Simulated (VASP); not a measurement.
# La₂O₃: density of states

La₂O₃ in the trigonal space group P3̄m1, with a = 3.919 Å and c = 6.099 Å. Computed with PBE-D3(BJ) in VASP (12 × 12 × 7 k-points). The cell was relaxed with PBE-D3(BJ). Zero is the top of the valence band.

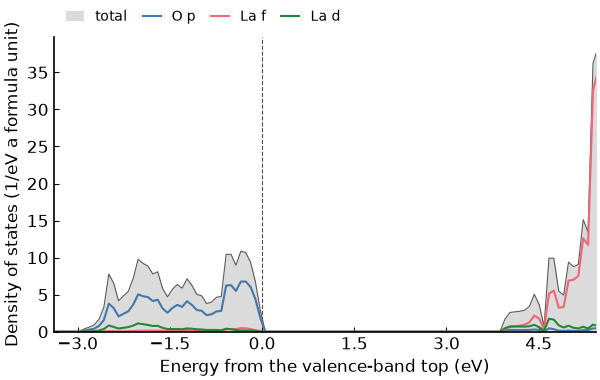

A gap of 3.88 eV parts the filled from the empty states on this mesh. The filled states reach without a break from zero down to about −2.9 eV and hold 18 electrons a formula unit; taken together they are mostly O p (about 55 %). The run's other 22 electrons a formula unit lie deeper. In the first eV above the gap the states are mainly La f (about 45 %). Gaps from PBE tend to fall short of measured ones. Shares are parts of the total, and like the curves by orbital they count only what lies inside spheres round the atoms. PBE puts the empty La 4f states too low; in reality La 5d states lie below them.

Run time: 86 s on 4 MPI ranks of AMD EPYC 7R43 (Zen 3), shared host (VASP, SCF and DOS, PBE+D3(BJ), La2O3, 5 atoms, k-mesh 12×12×7, cutoff 520 eV).
